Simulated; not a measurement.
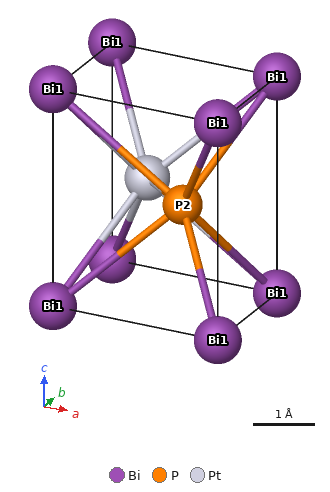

**Figure 1.** The starting structure (ball-and-stick view of the cell of the calculation, seen slightly off an axis; atoms are numbered from 1 in the order of the input). An atom can appear more than once, as a periodic image.

BiPtP: geometry relaxation (part 1 of 2)

The run: geometry relaxation of BiPtP (3 atoms in the cell). Method and program: DFT PBE, scalar-relativistic, plane waves, PAW, no spin polarisation.

The structure derives from a Materials Project entry. It belongs to a series of runs on one base structure; here: Gd -> Bi on all its sites, cell and atoms relaxed. Figures and captions count atoms from 1; the log counts them from 0 in places.

**What the program printed**
```
Engine: dft, aarch64-unknown-linux-gnu
Pseudopotentials: kind: paw
Pseudopotential: Bi, paw, valence charge 15, recommended cutoff 420 eV (normal), Bi.paw
Pseudopotential: P, paw, valence charge 5, recommended cutoff 420 eV (normal), P.paw
Pseudopotential: Pt, paw, valence charge 18, recommended cutoff 420 eV (normal), Pt.paw
Functional definition: PBE
  parameter kappa = 0.804
  parameter beta = 0.06672455060314922
  exchange = pbe_x(kappa = kappa, mu = beta*pi^2/3)
  correlation = pbe_c(beta = beta)
Crystal: 3 atoms, lattice volume = 46.634 Å³
Basis set: ecut = 420 eV, 901 PW (Γ), exchange–correlation on 54×54×50 points (8 copies of the dense FFT grid, shifted against one another)
Bands: 23, of which v1, the nominal top of the filled ones, is band 19 counted from 1 (18 counted from 0)
Symmetry: 12 space group operations
Space group: P-6m2 (ITA 187), of the structure as read, at distance tolerance 3.6e-5 Å
k-points: 28 of 216 (time reversal used)
Non-local potential: Bi, projectors of the file, l = 0: 2, l = 1: 2, l = 2: 2, l = 3: 2
Non-local potential: P, projectors of the file, l = 0: 2, l = 1: 2, l = 2: 2
Non-local potential: Pt, projectors of the file, l = 0: 3, l = 1: 2, l = 2: 2, l = 3: 1
PAW form: soft (Blöchl's): semilocal exchange-correlation on the pseudo side does not see the compensation charge
PAW one-centre angular grid: Bi, 590 points (default); XC on 64 Gauss nodes
PAW one-centre angular grid: P, 110 points (default); XC on 64 Gauss nodes
PAW one-centre angular grid: Pt, 590 points (default); XC on 64 Gauss nodes
Initial density: superposition of atomic densities (neutral atoms: chi_scale 0, normalization atom), corrected by the library's trained network
Initial wavefunctions: pseudopotential atomic-orbital guess
Functional: x = pbe(κ = 0.804, μ = 0.2195149727645171), c = pbe(β = 0.06672455060314922)
SCF iter   1: F=—  HF=-25673.409648 eV  |F-HF|=—  |Δ(HF+E_count)|=         —  Δρ=4.65e-3  dr2=1.03e-2  ethr=1.77e-3  ⟨swp⟩=5.4  Hψ=2853  notcnv=0
preconditioner: auto → Resta (q_TF=auto, 2.637 Å⁻¹)  ε∞=4.7  [insulator: Δε(μ)=0.265 eV  Ē_g=15.449 eV  σ=0.100 eV  W_gap=0.66  n_scr=20 (ndim 8)  ℏωp=29.8 eV  f_vac=0.000  D(μ)=0.21/eV (n_scr^D=0)  ε∞_Penn≈4.7]
SCF iter   2: F=—  HF=-25673.408535 eV  |F-HF|=—  |Δ(HF+E_count)|=   1.11e-3  Δρ=2.48e-3  dr2=2.31e-3  ethr=2.71e-5  ⟨swp⟩=2.4  Hψ=1106  notcnv=0
SCF iter   3: F=—  HF=-25673.408289 eV  |F-HF|=—  |Δ(HF+E_count)|=   2.45e-4  Δρ=9.08e-4  dr2=3.84e-4  ethr=6.08e-6  ⟨swp⟩=2.2  Hψ=899  notcnv=0
SCF iter   4: F=—  HF=-25673.408249 eV  |F-HF|=—  |Δ(HF+E_count)|=   3.99e-5  Δρ=1.69e-4  dr2=1.04e-5  ethr=1.01e-6  ⟨swp⟩=2.0  Hψ=889  notcnv=0
SCF iter   5: F=—  HF=-25673.408280 eV  |F-HF|=—  |Δ(HF+E_count)|=   3.07e-5  Δρ=4.89e-5  dr2=8.65e-7  ethr=2.74e-8  ⟨swp⟩=2.3  Hψ=937  notcnv=0
SCF iter   6: F=-25673.408280 eV  HF=-25673.408280 eV  |F-HF|=4.24e-9  |Δ(HF+E_count)|=   2.61e-7  Δρ=7.87e-6  dr2=2.32e-8  ethr=2.63e-10  ⟨swp⟩=6.5  Hψ=3139  notcnv=0
SCF 1 converged in 6 iterations: F = -25673.408280 eV  dr2 = 2.32e-8
  greatest PAW one-centre occupation: 1.000 electrons in one spin orbital (limit 2), on the Pt atom at site 2 (counted from 0), in its partial waves of l = 0
relax step   1: F+E_penalty+E_count = -25673.40828049 eV  Δ(F+E_penalty+E_count) = +0.000e0 eV  max|allowed force component| = 2.467e-16 eV/Å  Δτ_max = 0.0000 Å  P = +65.454 GPa  Ω = 46.634 Å³  (6 SCF iters, dr2 threshold 1.00e-7 eV, accepted)
Crystal: 3 atoms, lattice volume = 53.486 Å³
Basis set: ecut = 420 eV, 1057 PW (Γ), exchange–correlation on 54×54×50 points (8 copies of the dense FFT grid, shifted against one another)
Initial density: handed on by an earlier stage of this run
Initial wavefunctions: those handed on with the density
iter 1 solved again at ethr=5.46e-4 eV; its pass at ethr=3.10e-3 eV (dr2=2.07e-1 eV) is discarded
SCF iter   1: F=—  HF=-25675.268921 eV  |F-HF|=—  |Δ(HF+E_count)|=         —  Δρ=1.49e-2  dr2=2.08e-1  ethr=5.46e-4  ⟨swp⟩=1.0  Hψ=4045  notcnv=0
preconditioner: auto → Resta (q_TF=auto, 2.577 Å⁻¹)  ε∞=4.6  [insulator: Δε(μ)=0.267 eV  Ē_g=14.632 eV  σ=0.100 eV  W_gap=0.92  n_scr=20 (ndim 8)  ℏωp=27.8 eV  f_vac=0.000  D(μ)=0.42/eV (n_scr^D=0)  ε∞_Penn≈4.6]
SCF iter   2: F=—  HF=-25675.220643 eV  |F-HF|=—  |Δ(HF+E_count)|=   4.83e-2  Δρ=6.18e-3  dr2=1.60e-2  ethr=5.46e-4  ⟨swp⟩=2.0  Hψ=980  notcnv=0
SCF iter   3: F=—  HF=-25675.218135 eV  |F-HF|=—  |Δ(HF+E_count)|=   2.51e-3  Δρ=2.71e-3  dr2=3.10e-3  ethr=4.20e-5  ⟨swp⟩=2.2  Hψ=1250  notcnv=0
SCF iter   4: F=—  HF=-25675.217698 eV  |F-HF|=—  |Δ(HF+E_count)|=   4.37e-4  Δρ=5.55e-4  dr2=1.44e-4  ethr=8.17e-6  ⟨swp⟩=2.2  Hψ=914  notcnv=0
SCF iter   5: F=—  HF=-25675.217693 eV  |F-HF|=—  |Δ(HF+E_count)|=   4.53e-6  Δρ=1.36e-4  dr2=9.38e-6  ethr=3.79e-7  ⟨swp⟩=2.6  Hψ=1079  notcnv=0
SCF iter   6: F=-25675.217695 eV  HF=-25675.217695 eV  |F-HF|=3.71e-8  |Δ(HF+E_count)|=   1.46e-6  Δρ=2.19e-5  dr2=2.37e-7  ethr=7.89e-10  ⟨swp⟩=5.1  Hψ=3462  notcnv=0
SCF 2 converged in 6 iterations: F = -25675.217695 eV  dr2 = 2.37e-7
relax step   2: F+E_penalty+E_count = -25675.21769467 eV  Δ(F+E_penalty+E_count) = -1.809e0 eV  max|allowed force component| = 5.674e-16 eV/Å  Δτ_max = 0.0000 Å  P = +24.110 GPa  Ω = 53.486 Å³  energy of the carried Pulay correction = -3.407e-3 eV  (6 SCF iters, dr2 threshold 3.00e-7 eV, accepted)
Crystal: 3 atoms, lattice volume = 58.600 Å³
Basis set: ecut = 420 eV, 1165 PW (Γ), exchange–correlation on 54×54×50 points (8 copies of the dense FFT grid, shifted against one another)
iter 1 solved again at ethr=2.27e-4 eV; its pass at ethr=3.10e-3 eV (dr2=8.63e-2 eV) is discarded
SCF iter   1: F=—  HF=-25675.713639 eV  |F-HF|=—  |Δ(HF+E_count)|=         —  Δρ=9.03e-3  dr2=8.70e-2  ethr=2.27e-4  ⟨swp⟩=1.7  Hψ=3842  notcnv=0
preconditioner: auto → Resta (q_TF=auto, 2.538 Å⁻¹)  ε∞=4.5  [insulator: Δε(μ)=0.171 eV  Ē_g=14.108 eV  σ=0.100 eV  W_gap=0.77  n_scr=20 (ndim 8)  ℏωp=26.6 eV  f_vac=0.000  D(μ)=0.89/eV (n_scr^D=2)  ε∞_Penn≈4.5]
SCF iter   2: F=—  HF=-25675.695542 eV  |F-HF|=—  |Δ(HF+E_count)|=   1.81e-2  Δρ=3.75e-3  dr2=6.67e-3  ethr=2.27e-4  ⟨swp⟩=2.0  Hψ=971  notcnv=0
SCF iter   3: F=—  HF=-25675.694750 eV  |F-HF|=—  |Δ(HF+E_count)|=   7.92e-4  Δρ=1.73e-3  dr2=1.52e-3  ethr=1.76e-5  ⟨swp⟩=2.3  Hψ=996  notcnv=0
SCF iter   4: F=—  HF=-25675.694588 eV  |F-HF|=—  |Δ(HF+E_count)|=   1.63e-4  Δρ=3.10e-4  dr2=6.36e-5  ethr=4.00e-6  ⟨swp⟩=2.2  Hψ=926  notcnv=0
SCF iter   5: F=—  HF=-25675.694545 eV  |F-HF|=—  |Δ(HF+E_count)|=   4.23e-5  Δρ=4.30e-5  dr2=1.11e-6  ethr=1.67e-7  ⟨swp⟩=2.3  Hψ=949  notcnv=0
SCF iter   6: F=-25675.694546 eV  HF=-25675.694546 eV  |F-HF|=1.56e-8  |Δ(HF+E_count)|=   3.42e-7  Δρ=7.50e-6  dr2=4.03e-8  ethr=7.89e-10  ⟨swp⟩=7.5  Hψ=3161  notcnv=0
SCF 3 converged in 6 iterations: F = -25675.694546 eV  dr2 = 4.03e-8
relax step   3: F+E_penalty+E_count = -25675.69454570 eV  Δ(F+E_penalty+E_count) = -4.769e-1 eV  max|allowed force component| = 4.688e-16 eV/Å  Δτ_max = 0.0000 Å  P = +7.386 GPa  Ω = 58.600 Å³  energy of the carried Pulay correction = -5.612e-3 eV  (6 SCF iters, dr2 threshold 3.00e-7 eV, accepted)
Crystal: 3 atoms, lattice volume = 62.508 Å³
Basis set: ecut = 420 eV, 1191 PW (Γ), exchange–correlation on 54×54×50 points (8 copies of the dense FFT grid, shifted against one another)
iter 1 solved again at ethr=1.01e-4 eV; its pass at ethr=3.10e-3 eV (dr2=3.84e-2 eV) is discarded
SCF iter   1: F=—  HF=-25675.779418 eV  |F-HF|=—  |Δ(HF+E_count)|=         —  Δρ=5.84e-3  dr2=3.90e-2  ethr=1.01e-4  ⟨swp⟩=1.8  Hψ=3934  notcnv=0
preconditioner: auto → Kerker (q_TF=auto, 2.511 Å⁻¹)  [metal: Δε(μ)=0.042 eV  Ē_g=13.799 eV  σ=0.100 eV  W_gap=0.23  n_scr=20 (ndim 8)  ℏωp=25.7 eV  f_vac=0.000  D(μ)=1.81/eV (n_scr^D=8)]
SCF iter   2: F=—  HF=-25675.772055 eV  |F-HF|=—  |Δ(HF+E_count)|=   7.36e-3  Δρ=2.19e-3  dr2=3.06e-3  ethr=1.01e-4  ⟨swp⟩=2.0  Hψ=854  notcnv=0
SCF iter   3: F=—  HF=-25675.771676 eV  |F-HF|=—  |Δ(HF+E_count)|=   3.79e-4  Δρ=1.04e-3  dr2=7.10e-4  ethr=8.06e-6  ⟨swp⟩=1.3  Hψ=683  notcnv=0
SCF iter   4: F=—  HF=-25675.771623 eV  |F-HF|=—  |Δ(HF+E_count)|=   5.29e-5  Δρ=2.07e-4  dr2=3.23e-5  ethr=1.87e-6  ⟨swp⟩=2.1  Hψ=906  notcnv=0
SCF iter   5: F=—  HF=-25675.771452 eV  |F-HF|=—  |Δ(HF+E_count)|=   1.71e-4  Δρ=5.78e-5  dr2=2.16e-6  ethr=8.49e-8  ⟨swp⟩=2.1  Hψ=905  notcnv=0
SCF iter   6: F=-25675.771452 eV  HF=-25675.771452 eV  |F-HF|=8.32e-8  |Δ(HF+E_count)|=   2.65e-7  Δρ=1.49e-5  dr2=1.93e-7  ethr=7.89e-10  ⟨swp⟩=7.3  Hψ=3091  notcnv=0
SCF 4 converged in 6 iterations: F = -25675.771452 eV  dr2 = 1.93e-7
relax step   4: F+E_penalty+E_count = -25675.77145213 eV  Δ(F+E_penalty+E_count) = -7.691e-2 eV  max|allowed force component| = 5.551e-16 eV/Å  Δτ_max = 0.0000 Å  P = -0.849 GPa  Ω = 62.508 Å³  energy of the carried Pulay correction = -7.104e-3 eV  (6 SCF iters, dr2 threshold 3.00e-7 eV, accepted)
Crystal: 3 atoms, lattice volume = 62.136 Å³
Basis set: ecut = 420 eV, 1189 PW (Γ), exchange–correlation on 54×54×50 points (8 copies of the dense FFT grid, shifted against one another)
iter 1 solved again at ethr=8.37e-7 eV; its pass at ethr=3.10e-3 eV (dr2=3.18e-4 eV) is discarded
SCF iter   1: F=—  HF=-25675.772857 eV  |F-HF|=—  |Δ(HF+E_count)|=         —  Δρ=5.74e-4  dr2=3.53e-4  ethr=8.37e-7  ⟨swp⟩=3.0  Hψ=3451  notcnv=0
preconditioner: auto → Kerker (q_TF=auto, 2.514 Å⁻¹)  [metal: Δε(μ)=0.040 eV  Ē_g=13.814 eV  σ=0.100 eV  W_gap=0.22  n_scr=20 (ndim 8)  ℏωp=25.8 eV  f_vac=0.000  D(μ)=1.80/eV (n_scr^D=8)]
SCF iter   2: F=—  HF=-25675.772791 eV  |F-HF|=—  |Δ(HF+E_count)|=   6.56e-5  Δρ=2.03e-4  dr2=2.26e-5  ethr=8.37e-7  ⟨swp⟩=2.0  Hψ=825  notcnv=0
SCF iter   3: F=—  HF=-25675.772635 eV  |F-HF|=—  |Δ(HF+E_count)|=   1.56e-4  Δρ=1.01e-4  dr2=5.73e-6  ethr=5.95e-8  ⟨swp⟩=1.4  Hψ=706  notcnv=0
SCF iter   4: F=-25675.772635 eV  HF=-25675.772635 eV  |F-HF|=1.36e-8  |Δ(HF+E_count)|=   5.34e-7  Δρ=1.75e-5  dr2=2.53e-7  ethr=7.89e-10  ⟨swp⟩=5.2  Hψ=3403  notcnv=0
SCF 5 converged in 4 iterations: F = -25675.772635 eV  dr2 = 2.53e-7
relax step   5: F+E_penalty+E_count = -25675.77263468 eV  Δ(F+E_penalty+E_count) = -1.183e-3 eV  max|allowed force component| = 6.045e-16 eV/Å  Δτ_max = 0.0000 Å  P = -0.111 GPa  Ω = 62.136 Å³  energy of the carried Pulay correction = -6.961e-3 eV  (4 SCF iters, dr2 threshold 3.00e-7 eV, accepted)
Basis set: ecut = 420 eV, 1189 PW (Γ), exchange–correlation on 60×60×60 points (8 copies of the dense FFT grid, shifted against one another)
Initial wavefunctions: pseudopotential atomic-orbital guess (no wavefunctions were taken with the density)
iter 1 solved again at ethr=4.34e-7 eV; its pass at ethr=3.10e-3 eV (dr2=1.65e-4 eV) is discarded
SCF iter   1: F=—  HF=-25675.792857 eV  |F-HF|=—  |Δ(HF+E_count)|=         —  Δρ=1.83e-3  dr2=1.34e-4  ethr=4.34e-7  ⟨swp⟩=3.5  Hψ=4683  notcnv=0
preconditioner: auto → Kerker (q_TF=auto, 2.514 Å⁻¹)  [metal: Δε(μ)=0.039 eV  Ē_g=13.814 eV  σ=0.100 eV  W_gap=0.22  n_scr=20 (ndim 8)  ℏωp=25.8 eV  f_vac=0.000  D(μ)=1.80/eV (n_scr^D=8)]
SCF iter   2: F=—  HF=-25675.797660 eV  |F-HF|=—  |Δ(HF+E_count)|=   4.80e-3  Δρ=9.32e-4  dr2=3.15e-5  ethr=3.52e-7  ⟨swp⟩=2.8  Hψ=1127  notcnv=0
SCF iter   3: F=—  HF=-25675.799289 eV  |F-HF|=—  |Δ(HF+E_count)|=   1.63e-3  Δρ=1.58e-4  dr2=2.24e-6  ethr=8.29e-8  ⟨swp⟩=2.0  Hψ=921  notcnv=0
SCF iter   4: F=—  HF=-25675.799330 eV  |F-HF|=—  |Δ(HF+E_count)|=   4.14e-5  Δρ=1.50e-5  dr2=5.44e-8  ethr=5.88e-9  ⟨swp⟩=2.1  Hψ=1170  notcnv=0
SCF iter   5: F=—  HF=-25675.799330 eV  |F-HF|=—  |Δ(HF+E_count)|=   7.16e-8  Δρ=2.63e-6  dr2=3.51e-9  ethr=1.43e-10  ⟨swp⟩=2.1  Hψ=1113  notcnv=0
SCF iter   6: F=-25675.799330 eV  HF=-25675.799330 eV  |F-HF|=1.09e-10  |Δ(HF+E_count)|=   1.91e-9  Δρ=5.87e-7  dr2=3.96e-10  ethr=7.89e-12  ⟨swp⟩=5.9  Hψ=2536  notcnv=0
SCF 6 converged in 6 iterations: F = -25675.799330 eV  dr2 = 3.96e-10
relax step   6: F+E_penalty+E_count = -25675.79933035 eV  Δ(F+E_penalty+E_count) = -2.670e-2 eV  max|allowed force component| = 5.798e-16 eV/Å  Δτ_max = 0.0000 Å  P = +0.663 GPa  Ω = 62.136 Å³  stress off target by 1.38e0 GPa  SCF on the basis re-selected at this cell (its energy is not comparable with the rows above)  (6 SCF iters)
basis re-selected at this cell: Δ(F+E_penalty+E_count) = -2.670e-2 eV, ΔP = +0.775 GPa vs the last step (what re-selecting the basis moved, of the pressure what is left beyond the Pulay correction that the steps carried, after the strain that the cell walked since its last selection, with what the two solves' SCF thresholds leave and, on support functions, any second-order correction that the steps lacked; it is no measure of the basis error at this ecutwfc). The dense FFT grid was sized anew with the basis: this SCF ran on 30×30×30 points, the steps before it on 27×27×25, so part of this shift can come from that change (see relax.cell in the input reference). This SCF's stress stands 1.38e0 GPa from its target on what of the cell is left free (relax.cell.stress_tol is 5.00e-1 GPa) and its largest allowed force component is 5.80e-16 eV/Å (relax.f_tol is 5.00e-2 eV/Å): not within both, so this SCF does not close the relaxation
Crystal: 3 atoms, lattice volume = 62.607 Å³
Basis set: ecut = 420 eV, 1191 PW (Γ), exchange–correlation on 60×60×60 points (8 copies of the dense FFT grid, shifted against one another)
iter 1 solved again at ethr=1.04e-6 eV; its pass at ethr=3.10e-3 eV (dr2=3.97e-4 eV) is discarded
SCF iter   1: F=—  HF=-25675.802623 eV  |F-HF|=—  |Δ(HF+E_count)|=         —  Δρ=6.62e-4  dr2=4.31e-4  ethr=1.04e-6  ⟨swp⟩=2.7  Hψ=4009  notcnv=0
preconditioner: auto → Kerker (q_TF=auto, 2.510 Å⁻¹)  [metal: Δε(μ)=0.095 eV  Ē_g=13.785 eV  σ=0.100 eV  W_gap=0.48  n_scr=20 (ndim 8)  ℏωp=25.7 eV  f_vac=0.000  D(μ)=1.72/eV (n_scr^D=8)]
SCF iter   2: F=—  HF=-25675.802545 eV  |F-HF|=—  |Δ(HF+E_count)|=   7.79e-5  Δρ=3.00e-4  dr2=5.56e-5  ethr=1.04e-6  ⟨swp⟩=2.2  Hψ=819  notcnv=0
SCF iter   3: F=—  HF=-25675.802533 eV  |F-HF|=—  |Δ(HF+E_count)|=   1.25e-5  Δρ=1.30e-4  dr2=1.06e-5  ethr=1.46e-7  ⟨swp⟩=1.3  Hψ=652  notcnv=0
SCF iter   4: F=—  HF=-25675.802533 eV  |F-HF|=—  |Δ(HF+E_count)|=   8.59e-8  Δρ=2.74e-5  dr2=4.73e-7  ethr=2.79e-8  ⟨swp⟩=2.2  Hψ=885  notcnv=0
SCF iter   5: F=-25675.802533 eV  HF=-25675.802533 eV  |F-HF|=5.30e-9  |Δ(HF+E_count)|=   2.40e-7  Δρ=6.13e-6  dr2=2.83e-8  ethr=7.89e-10  ⟨swp⟩=6.6  Hψ=2796  notcnv=0
SCF 7 converged in 5 iterations: F = -25675.802533 eV  dr2 = 2.83e-8
relax step   7: F+E_penalty+E_count = -25675.80253293 eV  Δ(F+E_penalty+E_count) = -3.203e-3 eV  max|allowed force component| = 4.318e-16 eV/Å  Δτ_max = 0.0000 Å  P = +0.044 GPa  Ω = 62.607 Å³  energy of the carried Pulay correction = -1.361e-4 eV  (5 SCF iters, dr2 threshold 3.00e-7 eV, accepted)
Crystal: 3 atoms, lattice volume = 62.843 Å³
Basis set: ecut = 420 eV, 1203 PW (Γ), exchange–correlation on 60×60×60 points (8 copies of the dense FFT grid, shifted against one another)
iter 1 solved again at ethr=5.76e-7 eV; its pass at ethr=3.10e-3 eV (dr2=2.19e-4 eV) is discarded
```

The PBE cell relaxation behind this (3 atoms in its input) needed 6 s of wall time on 8 threads of Arm Neoverse V1, with a peak memory of 0.49 GiB. The command was `dft run input.yaml --threads 8 --pin off --max-ram 14336MiB --backend cpu --events-out ev --progress --plain --runs-dir out`. The host was shared, and the program was a development build.
